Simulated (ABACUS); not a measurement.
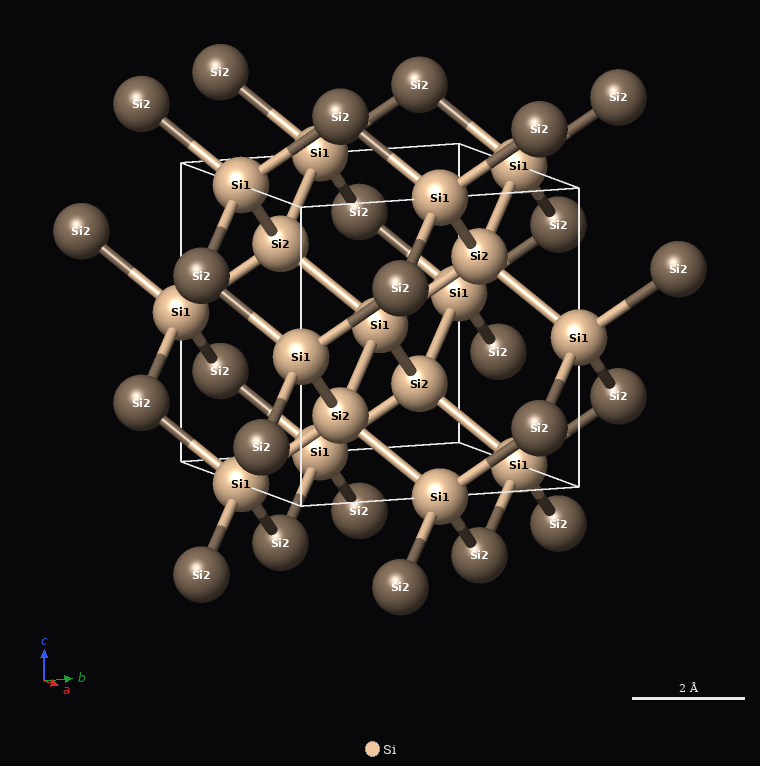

Fig. 1: The structure as given in the input (ball-and-stick view of the cell 4 times as large as that of the calculation, set on its symmetry axes, seen slightly off an axis; neighbours outside the cell are drawn fainter; atoms are numbered from 1 in the order of the input).

# Run report: Si, band-structure run

- system: Si (Fd-3m, 2 atoms in the cell)
- method: Kohn-Sham DFT of a periodic cell, LDA, PseudoDojo NC SR 0.4.1 LDA stringent, no spin polarisation (ABACUS 3.10.1)

The structure derives from a Materials Project entry. It belongs to a series of runs on one base structure; here: bands on the converged density.

## Input
```
INPUT_PARAMETERS
suffix              Si
calculation         nscf
basis_type          lcao
pseudo_dir          ./
orbital_dir         ./
symmetry            -1
dft_functional      pz
ecutwfc             100.0
pseudo_rcut         10
nspin               1
nbands              14
ks_solver           genelpa
smearing_method     fd
smearing_sigma      0.00367493
scf_thr             1e-07
scf_nmax            100
mixing_type         broyden
mixing_beta         0.7
init_chg            file
out_band            1
```

## File STRU
```
ATOMIC_SPECIES
Si 28.0850 Si.upf

NUMERICAL_ORBITAL
Si_confined-atom_7au_2s2p1d.orb

LATTICE_CONSTANT
1.8897261246

LATTICE_VECTORS
0.0000000000 2.7218511865 2.7218511865
2.7218511865 0.0000000000 2.7218511865
2.7218511865 2.7218511865 0.0000000000

ATOMIC_POSITIONS
Direct

Si
0.0
2
0.5000000000 0.5000000000 0.5000000000 1 1 1
0.7500000000 0.7500000000 0.7500000000 1 1 1
```

## File KPT
```
K_POINTS
12
Line
0.00000000 0.00000000 0.00000000 10 // G
0.50000000 0.00000000 0.50000000 10 // X
0.50000000 0.25000000 0.75000000 10 // W
0.37500000 0.37500000 0.75000000 10 // K
0.00000000 0.00000000 0.00000000 10 // G
0.50000000 0.50000000 0.50000000 10 // L
0.62500000 0.25000000 0.62500000 10 // U
0.50000000 0.25000000 0.75000000 10 // W
0.50000000 0.50000000 0.50000000 10 // L
0.37500000 0.37500000 0.75000000 1 // K
0.62500000 0.25000000 0.62500000 10 // U
0.50000000 0.00000000 0.50000000 1 // X
```

Run on 4 threads of Intel Xeon (Granite Rapids), 16 GiB of memory available, shared host.

Launch command:
```bash
OMP_NUM_THREADS=1 mpirun -np 4 abacus > log
```

## What the program printed
```
ABACUS v3.10.1

               Atomic-orbital Based Ab-initio Computation at UStc

 ------------------------------------------------------------------------------------

 READING GENERAL INFORMATION
                           global_out_dir = OUT.Si/
                           global_in_card = INPUT
                               pseudo_dir = ./
                              orbital_dir = ./
                                    DSIZE = 4
                                    GSIZE = 1

 READING UNITCELL INFORMATION
                                    ntype = 1
                  lattice constant (Bohr) = 1.88973
              lattice constant (Angstrom) = 1

 READING ATOM TYPE 1
                               atom label = Si
                      L=0, number of zeta = 2
                      L=1, number of zeta = 2
                      L=2, number of zeta = 1
             number of atom for this type = 2

                        TOTAL ATOM NUMBER = 2
DIRECT COORDINATES
    atom                   x                   y                   z     mag                  vx                  vy                  vz
taud_Si1            0.5000000000        0.5000000000        0.5000000000  0.0000        0.0000000000        0.0000000000        0.0000000000
taud_Si2            0.7500000000        0.7500000000        0.7500000000  0.0000        0.0000000000        0.0000000000        0.0000000000

                          Volume (Bohr^3) = 272.157
                             Volume (A^3) = 40.3295

 Lattice vectors: (Cartesian coordinate: in unit of a_0)
                   +0            +2.72185            +2.72185
             +2.72185                  +0            +2.72185
             +2.72185            +2.72185                  +0
 Reciprocal vectors: (Cartesian coordinate: in unit of 2 pi/a_0)
            -0.183699           +0.183699           +0.183699
            +0.183699           -0.183699           +0.183699
            +0.183699           +0.183699           -0.183699
 The esolver type has been set to : ksdft_lcao

                PAO radial cut off (Bohr) = 10

 Read in pseudopotential file is Si.upf
                     pseudopotential type = NC
          exchange-correlation functional = SLAPWNOGXNOGC
                 nonlocal core correction = 1
                        valence electrons = 4
                                     lmax = 2
                           number of zeta = 2
                     number of projectors = 6
                           L of projector = 0
                           L of projector = 0
                           L of projector = 1
                           L of projector = 1
                           L of projector = 2
                           L of projector = 2
 XC functional updated to : pz
          exchange-correlation functional = PZ
     initial pseudo atomic orbital number = 8

 SETUP THE ELECTRONS NUMBER
            electron number of element Si = 4
      total electron number of element Si = 8
            AUTOSET number of electrons:  = 8
                           occupied bands = 4
                                   NLOCAL = 26
                                   NBANDS = 14
                                   NBANDS = 14
                                   NLOCAL = 26

 SETUP THE PLANE WAVE BASIS
 energy cutoff for charge/potential (unit:Ry) = 400
            fft grid for charge/potential = [ 48, 48, 48 ]
                        fft grid division = [ 4, 4, 4 ]
        big fft grid for charge/potential = [ 12, 12, 12 ]
                                     nbxx = 432
                                     nrxx = 27648

 SETUP PLANE WAVES FOR CHARGE/POTENTIAL
                    number of plane waves = 36685
                         number of sticks = 1459

 PARALLEL PW FOR CHARGE/POTENTIAL
     PROC   COLUMNS(POT)             PW
        1            365           9172
        2            365           9172
        3            364           9170
        4            365           9171
 --------------- sum -------------------
        4           1459          36685
                            number of |g| = 358
                                  max |g| = 36.1748
                                  min |g| = 0

----------- Double Check Mixing Parameters Begin ------------
mixing_type: broyden
mixing_beta: 0.7
mixing_gg0: 1
mixing_gg0_min: 0.1
mixing_ndim: 8
----------- Double Check Mixing Parameters End ------------

 SETUP K-POINTS
                                    nspin = 1
                                   nkstot = 102
K-POINTS DIRECT COORDINATES
 KPOINTS    DIRECT_X    DIRECT_Y    DIRECT_Z  WEIGHT
       1  0.00000000  0.00000000  0.00000000  1.0000
       2  0.05000000  0.00000000  0.05000000  1.0000
       3  0.10000000  0.00000000  0.10000000  1.0000
       4  0.15000000  0.00000000  0.15000000  1.0000
       5  0.20000000  0.00000000  0.20000000  1.0000
       6  0.25000000  0.00000000  0.25000000  1.0000
       7  0.30000000  0.00000000  0.30000000  1.0000
       8  0.35000000  0.00000000  0.35000000  1.0000
       9  0.40000000  0.00000000  0.40000000  1.0000
      10  0.45000000  0.00000000  0.45000000  1.0000
      11  0.50000000  0.00000000  0.50000000  1.0000
      12  0.50000000  0.02500000  0.52500000  1.0000
      13  0.50000000  0.05000000  0.55000000  1.0000
      14  0.50000000  0.07500000  0.57500000  1.0000
      15  0.50000000  0.10000000  0.60000000  1.0000
      16  0.50000000  0.12500000  0.62500000  1.0000
      17  0.50000000  0.15000000  0.65000000  1.0000
      18  0.50000000  0.17500000  0.67500000  1.0000
      19  0.50000000  0.20000000  0.70000000  1.0000
      20  0.50000000  0.22500000  0.72500000  1.0000
      21  0.50000000  0.25000000  0.75000000  1.0000
      22  0.48750000  0.26250000  0.75000000  1.0000
      23  0.47500000  0.27500000  0.75000000  1.0000
      24  0.46250000  0.28750000  0.75000000  1.0000
      25  0.45000000  0.30000000  0.75000000  1.0000
      26  0.43750000  0.31250000  0.75000000  1.0000
      27  0.42500000  0.32500000  0.75000000  1.0000
      28  0.41250000  0.33750000  0.75000000  1.0000
      29  0.40000000  0.35000000  0.75000000  1.0000
      30  0.38750000  0.36250000  0.75000000  1.0000
[... 72 further k points ...]

           k-point number in this process = 102
       minimum distributed K point number = 102

[... K-POINTS CARTESIAN COORDINATES: 102 rows ...]

[... K-POINTS DIRECT COORDINATES: 102 rows ...]

 SETUP PLANE WAVES FOR WAVE FUNCTIONS
     energy cutoff for wavefunc (unit:Ry) = 100
              fft grid for wave functions = [ 48, 48, 48 ]
                    number of plane waves = 5601
                         number of sticks = 421

 PARALLEL PW FOR WAVE FUNCTIONS
     PROC   COLUMNS(POT)             PW
        1            105           1400
        2            106           1402
        3            105           1399
        4            105           1400
 --------------- sum -------------------
        4            421           5601

 SET NONLOCAL PSEUDOPOTENTIAL PROJECTORS
 max number of nonlocal projetors among all species is 6

 -------------------------------------------
 NONSELF-CONSISTENT
 -------------------------------------------

 SETUP SEARCHING RADIUS FOR PROGRAM TO SEARCH ADJACENT ATOMS
                  longest orb rcut (Bohr) = 7
   longest nonlocal projector rcut (Bohr) = 1.94
                     search radius (Bohr) = 17.9
              searching radius is (Bohr)) = 17.9
         searching radius unit is (Bohr)) = 1.89
                         PeriodicBoundary = 1
                        Radius(unit:lat0) = 9.46
                                   glayer = [ 5, 5, 5 ]
                             glayer_minus = [ 4, 4, 4 ]

Find the coordinate range of the input atom(unit:lat0).
                                  min_tau = [ -19.1, -19.1, -19.1 ]
                                  max_tau = [ 25.9, 25.9, 25.9 ]
                                BoxNumber = [ 9, 9, 9 ]

 SETUP EXTENDED REAL SPACE GRID FOR GRID INTEGRATION
                          real space grid = [ 48, 48, 48 ]
                 big cell numbers in grid = [ 12, 12, 12 ]
             meshcell numbers in big cell = [ 4, 4, 4 ]
                        extended fft grid = [ 15, 15, 15 ]
                dimension of extened grid = [ 43, 43, 43 ]
                            UnitCellTotal = 125
              Atom number in sub-FFT-grid = 2
    Local orbitals number in sub-FFT-grid = 26
                                ParaV.nnr = 12427
                                 init_chg = file
 try to read charge from file
 Read in the charge density: OUT.Si//Si-CHARGE-DENSITY.restart

 LCAO ALGORITHM --------------- ION=   1  ELEC=   1--------------------------------
[... levels at 102 k points of this process ...]

 Density error is 0.00000000000
----------------------------------------------------------
     Energy           Rydberg                 eV
----------------------------------------------------------
 E_KohnSham     -17.0540806154       -232.0326705211
 E_KS(sigma->0) -17.0540729971       -232.0325668690
 E_Harris       -17.0540806154       -232.0326705211
 E_band         0.5238073803         7.1267650269
 E_one_elec     4.8029127450         65.3469803295
 E_Hartree      1.0906604852         14.8391971816
 E_xc           -6.1909795889        -84.2325986109
 E_Ewald        -16.7566590201       -227.9860421171
 E_entropy(-TS) -0.0000152366        -0.0002073042
 E_descf        0.0000000000         0.0000000000
 E_exx          0.0000000000         0.0000000000
 E_Fermi        0.4610655072         6.2731180496
----------------------------------------------------------

 charge density convergence is achieved
 final etot is -232.03267052 eV
 EFERMI = 6.2731180496 eV

 STATE ENERGY(eV) AND OCCUPATIONS    NSPIN == 1
 1/102 kpoint (Cartesian) = 0.0000 0.0000 0.0000 (1160 pws)
       1       -5.89398      0.0196078
       2        5.96163      0.0195693
       3        5.96163      0.0195693
       4        5.96163      0.0195693
       5        8.51469    6.64375e-22
       6        8.51469    6.64375e-22
       7        8.51469    6.64375e-22
       8        9.25843    2.30338e-28
       9        13.7192    4.13700e-67
      10        13.7192    4.13700e-67
      11        14.5168    4.87855e-74
      12        17.8529        0.00000
      13        17.8529        0.00000
      14        17.8529        0.00000

 2/102 kpoint (Cartesian) = 0.0000 0.018370 0.0000 (1151 pws)
       1       -5.85111      0.0196078
       2        5.67299      0.0196077
       3        5.78777      0.0196067
       4        5.78777      0.0196067
       5        8.40981    5.41218e-21
       6        8.74399    6.77211e-24
       7        8.74399    6.77211e-24
       8        9.53898    8.42386e-31
       9        13.4056    2.19135e-64
      10        13.7680    1.55872e-67
      11        14.7050    1.13248e-75
      12        17.9707        0.00000
      13        17.9707        0.00000
      14        18.2767        0.00000

 3/102 kpoint (Cartesian) = 0.0000 0.036740 0.0000 (1154 pws)
       1       -5.72270      0.0196078
       2        5.00045      0.0196078
       3        5.39125      0.0196078
       4        5.39125      0.0196078
       5        8.13524    1.31294e-18
       6        9.30538    9.00530e-29
       7        9.30538    9.00530e-29
       8        10.1303    6.16159e-36
       9        12.7912    4.75429e-59
      10        13.9145    8.31444e-69
      11        15.2272    3.29557e-80
      12        18.3165        0.00000
      13        18.3165        0.00000
      14        19.3095        0.00000

 4/102 kpoint (Cartesian) = 0.0000 0.055110 0.0000 (1158 pws)
       1       -5.50934      0.0196078
       2        4.17721      0.0196078
       3        4.93301      0.0196078
       4        4.93301      0.0196078
       5        7.77359    1.81770e-15
       6        10.0340    4.22452e-35
       7        10.0340    4.22452e-35
       8        10.4912    4.51176e-39
       9        12.5101    1.31334e-56
      10        14.1593    6.22712e-71
      11        15.9938    7.23322e-87
      12        18.8382        0.00000
      13        18.8382        0.00000
      14        20.6190        0.00000

 5/102 kpoint (Cartesian) = 0.0000 0.073479 0.0000 (1147 pws)
       1       -5.21208      0.0196078
       2        3.30383      0.0196078
       3        4.48859      0.0196078
       4        4.48859      0.0196078
       5        7.39813    3.31662e-12
       6        10.1516    4.02128e-36
       7        10.8490    3.51984e-42
       8        10.8490    3.51984e-42
       9        13.0235    4.56238e-61
      10        14.5028    6.45542e-74
      11        16.9165        0.00000
      12        19.3925        0.00000
      13        19.3925        0.00000
      14        21.8968        0.00000

 6/102 kpoint (Cartesian) = 0.0000 0.091849 0.0000 (1145 pws)
       1       -4.83248      0.0196078
       2        2.41786      0.0196078
       3        4.08972      0.0196078
       4        4.08972      0.0196078
       5        7.05832    2.96656e-09
       6        9.45240    4.75897e-30
       7        11.7141    1.07831e-49
       8        11.7141    1.07831e-49
       9        13.9270    6.47710e-69
      10        14.9464    9.07076e-78
      11        17.9141        0.00000
      12        19.7832        0.00000
      13        19.7832        0.00000
      14        22.9946        0.00000

[... levels at 96 further k points ...]

 --------------------------------------------
 !FINAL_ETOT_IS -232.0326705210988 eV
 --------------------------------------------

 Output bands in file: OUT.Si/BANDS_1.dat
```

## Standard output
```
ABACUS v3.10.1

               Atomic-orbital Based Ab-initio Computation at UStc

 dft_functional readin is: pz
 dft_functional in pseudopot file is: SLAPWNOGXNOGC
 Please make sure this is what you need
 UNIFORM GRID DIM        : 48 * 48 * 48
 UNIFORM GRID DIM(BIG)   : 12 * 12 * 12
 ---------------------------------------------------------
 ---------------------------------------------------------
 SPIN    KPOINTS         PROCESSORS  THREADS     NBASE
 1       102             4           4           26
 ---------------------------------------------------------
 Use Systematically Improvable Atomic bases
 ---------------------------------------------------------
 ELEMENT ORBITALS        NBASE       NATOM       XC
 Si      2s2p1d-7au      13          2
 ---------------------------------------------------------
 Initial plane wave basis and FFT box
 ---------------------------------------------------------
 -------------------------------------------
 NONSELF-CONSISTENT :
 -------------------------------------------
 START CHARGE      : file
 ITER       ETOT/eV          EDIFF/eV         DRHO     TIME/s
 GE1     -2.32032671e+02   0.00000000e+00   0.0000e+00   0.17
```

## Summary

```json
{"quantity": "outcome", "value": "converged"}
{"quantity": "space group (tolerance 0.01 Å)", "value": "Fd-3m (227)"}
{"quantity": "electrons treated", "value": "8"}
{"quantity": "Fermi energy of the self-consistent step", "value": "6.223 eV"}
{"quantity": "gap on the band path", "value": "0.55 eV"}
{"quantity": "wall time", "value": "0.53 s (CPU time 1.7 s)"}
{"quantity": "peak memory", "value": "0.36 GiB"}
```

## Remarks

Points of doubt noted for this run: home made orbitals.
